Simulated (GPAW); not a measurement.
A computed O K-edge spectrum of one site in a crystal of Al, O and W, with its zero at a photon energy of about 525.9 eV (raw 534.8 eV, less 8.8 eV of added terms; LDA puts this hole about 4 eV below PBE, itself good to a few eV). Method: GPAW, LDA, excited-electron core hole (neutral cell) in a small cell, dipole transitions, broadening that rises with energy, without spin-orbit coupling.

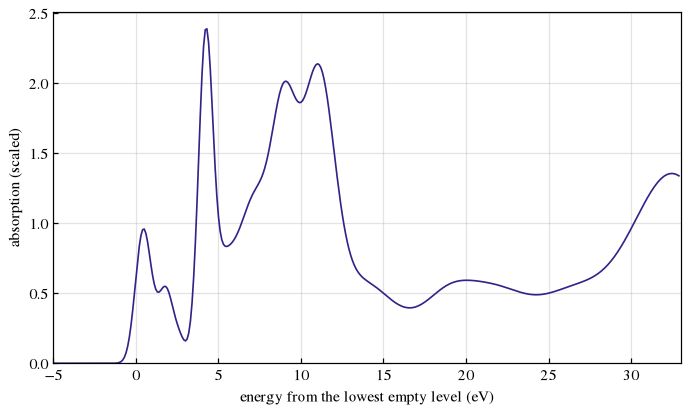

Energy from the lowest empty level; intensity scaled to a mean of 1 over the first 20 eV.

What surroundings does the absorber have?

A K edge sees empty p states; the first features are O p mixed into the empty d states of the W neighbours, and the broad ones above probably into the cations' higher empty bands. It is atom 3 of AlWO4 (Cmmm), with 1 Al at 1.89 Å and 2 W at 2.01 Å (distorted trigonal planar, site symmetry m2m). Its main maxima below 24 eV lie at 0.5 eV (0.96), 4.3 eV (2.39), 9.1 eV (2.01), 11.0 eV (2.14) and 20.0 eV (0.59). A near-edge spectrum doesn't fix the structure by itself; it is matched against candidates. The primitive cell holds an odd number of electrons, so a spin-paired run has to come out metallic; that is right for a metal, but some such compounds are magnetic or distorted insulators. The crystal has 2 inequivalent O sites and not all are shown here, while a measurement adds them all. The holes are only 5.4 Å apart, so the shape is probably not converged with cell size; no larger cell was run here. The mesh is coarse (0.30 Å⁻¹ between points), so small maxima may be mesh ripples. The structure is a computed Materials Project entry and may be a hypothetical form.

What the underlying runs cost (GPAW, LDA, AlWO4, cutoff 500 eV), all on 2 MPI ranks of Arm Neoverse V2, shared host:

| run | atoms | k-mesh | spectrum's k-mesh | empty bands | core hole | wall time |
| --- | --- | --- | --- | --- | --- | --- |
| SCF | 6 | 6×6×9 | – | – | – | 23 s |
| core-level spectrum | 12 | 4×4×4 | 5×5×5 | 84 | XCH | 2.3 min |

[Hosts, paths, dates, database ids (printed as entryN), source tags and the programs' standing remarks are cut or masked in the printed files.]

[Lists of maxima count a maximum above −3 eV only where it reaches 4 % of the highest in the window and stands out from its surroundings by 2 % of it (1.5 % where it reaches 55 %); shoulders and weaker maxima are passed over, and of the rest the first, up to two pre-edge ones and the few strongest are named.]
